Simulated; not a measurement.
**H2Te3 (Te₃H₂): single points with varied inputs**

Aim: run H2Te3 (Te₃H₂) under a spread of inputs, and see what each costs and gives.

Computed with an electronic-structure code, Gaussian basis. Level: the settings change from run to run.

1 further run of the same task is left out (set aside as unsound or not needed). Runs told in other sessions of the task aren't counted.

**1. The relaxed structure**

The geometry comes from an earlier relaxation with PBE0-D4/def2-SVP; it is a stationary point. Te takes a core potential in def2 sets; no spin-orbit term is included.

5 atoms, charge 0, spin multiplicity 1.

Atoms are counted from 1 here; the program's logs count them from 0.

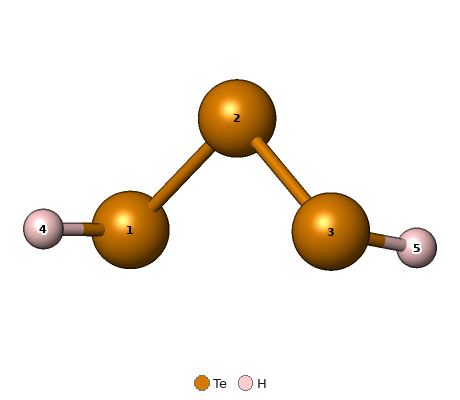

The geometry (tellurium orange, hydrogen pink); atoms are numbered from 1 in the order of the file.

**2. B3LYP/def2-SVP**

Options: coordinates scaled by 1.25.

Input file in.yaml:

```yaml
crystal:
  periodic: [false, false, false]
  atoms:
    - {symbol: Te, position_ang: [-0.052815, -0.818235, 2.589800]}
    - {symbol: Te, position_ang: [-0.244421, 1.675072, 0.284474]}
    - {symbol: Te, position_ang: [0.154963, 0.120047, -2.713854]}
    - {symbol: H, position_ang: [2.017679, -0.695233, 2.821065]}
    - {symbol: H, position_ang: [-1.875405, -0.281652, -2.981484]}
basis:
  gaussian: {orbitals: def2-SVP}
hamiltonian: {xc: {name: B3LYP}}
```

On the command line:

```
$ dft run in.yaml --threads 4 --pin off --events-out ev --progress --plain --max-ram 3916MiB
```

Output:

```text
Functional definition: B3LYP
  name "B3LYP"
  cite "Stephens, Devlin, Chabalowski & Frisch, J. Phys. Chem. 98, 11623 (1994) doi:10.1021/j100096a001"
  cite "Becke, Phys. Rev. A 38, 3098 (1988) doi:10.1103/PhysRevA.38.3098"
  cite "Lee, Yang & Parr, Phys. Rev. B 37, 785 (1988) doi:10.1103/PhysRevB.37.785"
  cite "Vosko, Wilk & Nusair, Can. J. Phys. 58, 1200 (1980) doi:10.1139/p80-159"
  parameter a0 = 0.2
  parameter ax = 0.72
  parameter ac = 0.81
  exchange = (1 - a0 - ax)*slater_x + ax*b88_x + a0*exact_x
  correlation = (1 - ac)*vwn_rpa_c + ac*lyp_c
1105 factors; integrals over basis functions are off by at most 8.2e-4 eV
mean field evaluation 1: about -21916.8509 eV, gradient 4.3e0 eV
mean field evaluation 2: about -21916.7710 eV, gradient 5.7e0 eV
mean field evaluation 4: about -21916.9297 eV, gradient 9.4e-1 eV
mean field evaluation 8: about -21916.9542 eV, gradient 3.4e-2 eV
mean field evaluation 16: about -21916.9542 eV, gradient 5.1e-5 eV
mean field -21916.95418085 eV, -805.4332103009 hartree, gradient 5.1e-5 eV, S^2 0.000000; 0 other end points of the search recorded, 0 dependent functions left out
reference -21916.95445143 eV, -805.4332202448 hartree; 37, 37 occupied and 51, 51 virtual orbitals, 1105 factors
Total energy: -21916.95445143 eV, -805.4332202448 hartree
```

Wall time 0.5 s (4 threads of AMD EPYC 9B45, shared host).

**3. LC-wPBE/def2-TZVP**

This run has unrestricted orbitals.

Input file in.yaml:

```yaml
crystal:
  periodic: [false, false, false]
  atoms:
    - {symbol: Te, position_ang: [-0.042252, -0.654588, 2.071840]}
    - {symbol: Te, position_ang: [-0.195537, 1.340058, 0.227579]}
    - {symbol: Te, position_ang: [0.123971, 0.096038, -2.171083]}
    - {symbol: H, position_ang: [1.614143, -0.556186, 2.256852]}
    - {symbol: H, position_ang: [-1.500324, -0.225321, -2.385187]}
basis:
  gaussian: {orbitals: def2-TZVP}
magnetization: {spin_polarized: true, initial_magnetization: 0}
hamiltonian: {xc: {name: LC-wPBE}}
scf: {omitted_lower_state_checks: [starts]}
output: {forces: true}
```

The command is unchanged.

Output (excerpt; [...] marks lines left out):

```text
Functional definition: LC-wPBE
  name "LC-wPBE"
  cite "Vydrov & Scuseria, J. Chem. Phys. 125, 234109 (2006) doi:10.1063/1.2409292"
  cite "Heyd & Scuseria, J. Chem. Phys. 120, 7274 (2004) doi:10.1063/1.1668634"
  cite "Ernzerhof & Perdew, J. Chem. Phys. 109, 3313 (1998) doi:10.1063/1.476928"
  cite "Perdew, Burke & Ernzerhof, Phys. Rev. Lett. 77, 3865 (1996) doi:10.1103/PhysRevLett.77.3865"
  parent pbe
[...]
1246 factors; their error is unknown
348 factors; integrals over basis functions are off by at most 1.0e-4 eV
[...]
mean field -21916.49508434 eV, -805.4163388156 hartree, gradient 8.1e-5 eV, S^2 0.000000; 0 other end points of the search recorded, 0 dependent functions left out
[...]
reference -21916.49508435 eV, -805.4163388159 hartree; 37, 37 occupied and 125, 125 virtual orbitals, 1246 factors
Total energy: -21916.49508435 eV, -805.4163388159 hartree
Atom 0 at    -0.042252    -0.654588     2.071840 Å, force     0.356830     0.395012    -0.377331 eV/Å
Atom 1 at    -0.195537     1.340058     0.227579 Å, force     0.085793    -0.591312    -0.100513 eV/Å
Atom 2 at     0.123971     0.096038    -2.171083 Å, force    -0.433358     0.131029     0.471572 eV/Å
Atom 3 at     1.614143    -0.556186     2.256852 Å, force    -0.390010    -0.014881    -0.055649 eV/Å
Atom 4 at    -1.500324    -0.225321    -2.385187 Å, force     0.380744     0.080153     0.061921 eV/Å
Dipole moment:     0.008535    -0.057682    -0.009822 e Å
Checks for a lower state left out: starts
```

Run time: 1.5 s. Hardware: 4 threads of AMD EPYC 9B45, shared host.

Largest force 0.654 eV/Å, dipole 0.28 D, ⟨S²⟩ 0.000.

**4. wB97M-V/def2-mTZVP**

Set apart from the defaults: multiplicity 3, the search for lower states set to off.

in.yaml: that of step 3 with these lines changed.

```diff
@@ -9,6 +9,5 @@
 basis:
-  gaussian: {orbitals: def2-TZVP}
-magnetization: {spin_polarized: true, initial_magnetization: 0}
-hamiltonian: {xc: {name: LC-wPBE}}
-scf: {omitted_lower_state_checks: [starts]}
-output: {forces: true}
+  gaussian: {orbitals: def2-mTZVP}
+magnetization: {spin_polarized: true, initial_magnetization: 2}
+hamiltonian: {xc: {name: wB97M-V}}
+scf: {lower_state_search: off}
```

The command is unchanged.

Output (excerpt; [...] marks lines left out):

```text
Functional definition: wB97M-V
  name "wB97M-V"
  cite "Mardirossian & Head-Gordon, J. Chem. Phys. 144, 214110 (2016) doi:10.1063/1.4952647"
  cite "Becke, J. Chem. Phys. 107, 8554 (1997) doi:10.1063/1.475007"
  cite "Vydrov & Van Voorhis, J. Chem. Phys. 133, 244103 (2010) doi:10.1063/1.3521275"
  # Of w^i u^j: cxij and so on, Table III.
[...]
  gx(w, u) = 1 - cx + cx01*u + cx10*w
  gss(w, u) = css00 + css04*u^4 + css10*w + css20*w^2 + css43*w^4*u^3
  gos(w, u) = cos00 + cos10*w + (cos20 + cos21*u)*w^2 + (cos60 + cos61*u)*w^6
[...]
      + integral(e_c_pw_mod_opposite_spin*gos(b97_w_opposite, b97_u_opposite)) + vv10(b, c)
[...]
1322 factors; integrals over basis functions are off by at most 3.2e-4 eV
319 factors; integrals over basis functions are off by at most 2.1e-5 eV
[...]
mean field -21908.14231728 eV, -805.1093802877 hartree, gradient 1.5e-6 eV, S^2 2.019871; 0 other end points of the search recorded, 0 dependent functions left out
reference -21908.14236271 eV, -805.1093819572 hartree; 38, 36 occupied and 76, 78 virtual orbitals, 1322 factors
Total energy: -21908.14236271 eV, -805.1093819572 hartree
Checks for a lower state left out: stability, starts, cluster_reference, orbital_swaps, neighbouring_geometries, increment
```

It took 3.4 s on 4 threads of AMD EPYC 9B45, shared host.

⟨S²⟩ 2.020.

**5. PBEsol/def2-TZVPP**

Set apart from the defaults: unrestricted orbitals, coordinates scaled by 0.96, D4 dispersion.

Input file in.yaml:

```yaml
crystal:
  periodic: [false, false, false]
  atoms:
    - {symbol: Te, position_ang: [-0.040562, -0.628404, 1.988966]}
    - {symbol: Te, position_ang: [-0.187716, 1.286456, 0.218476]}
    - {symbol: Te, position_ang: [0.119012, 0.092196, -2.084240]}
    - {symbol: H, position_ang: [1.549577, -0.533939, 2.166578]}
    - {symbol: H, position_ang: [-1.440311, -0.216309, -2.289780]}
basis:
  gaussian: {orbitals: def2-TZVPP}
magnetization: {spin_polarized: true, initial_magnetization: 0}
hamiltonian: {xc: {name: PBEsol}, dispersion: d4}
scf: {omitted_lower_state_checks: [starts]}
```

Launched as before.

Output:

```text
Functional definition: PBEsol
  name "PBEsol"
  cite "Perdew et al., Phys. Rev. Lett. 100, 136406 (2008) doi:10.1103/PhysRevLett.100.136406"
  cite "Perdew, Burke & Ernzerhof, Phys. Rev. Lett. 77, 3865 (1996) doi:10.1103/PhysRevLett.77.3865"
  parent pbesol
  exchange = pbesol_x
  correlation = pbesol_c
these checks for a lower state are left out or cut short: starts
1276 factors; their error is unknown
mean field evaluation 1: about -21891.1697 eV, gradient 9.9e0 eV
mean field evaluation 2: about -21891.1318 eV, gradient 1.2e1 eV
mean field evaluation 4: about -21891.7912 eV, gradient 1.5e0 eV
mean field evaluation 8: about -21891.4264 eV, gradient 1.4e-1 eV
mean field evaluation 16: about -21891.4264 eV, gradient 2.5e-4 eV
mean field -21891.42644944 eV, -804.4950834750 hartree, gradient 2.6e-5 eV, S^2 0.000000; 0 other end points of the search recorded, 0 dependent functions left out
reference -21891.42648872 eV, -804.4950849185 hartree; 37, 37 occupied and 141, 141 virtual orbitals, 1276 factors
Total energy: -21891.49654804 eV, -804.4976595513 hartree
Checks for a lower state left out: starts
```

Run time: 0.95 s. Hardware: 4 threads of AMD EPYC 9B45, shared host.

⟨S²⟩ 0.000.

**6. The runs in one table**

```
             level  charge  multiplicity  geometry  functions  energy (eV)    time
    B3LYP/def2-SVP       0             1    scaled         88   -21916.954   0.5 s
 LC-wPBE/def2-TZVP       0             1   relaxed        162   -21916.495   1.5 s
wB97M-V/def2-mTZVP       0             3   relaxed        114   -21908.142   3.4 s
 PBEsol/def2-TZVPP       0             1    scaled        178   -21891.497  0.95 s
```

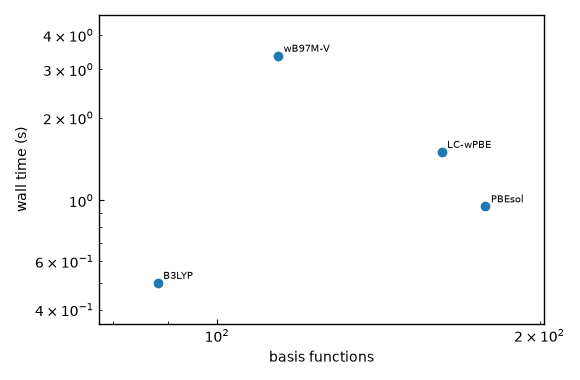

Wall time against the number of basis functions (shared host).

**7. What came out**

```
quantity                      value
    runs                          4
quickest      B3LYP/def2-SVP, 0.5 s
 slowest  wB97M-V/def2-mTZVP, 3.4 s
```

**Reading.** The runs differ in state or geometry as well as level, so their energies can't be set against each other. wB97M-V/def2-mTZVP took 7 times as long as B3LYP/def2-SVP. The jobs differ in tasks and options as well as level. At the PBE0-D4/def2-SVP geometry and in the same state, the sound runs without point charges leave forces up to 0.65 eV/Å (LC-wPBE/def2-TZVP).
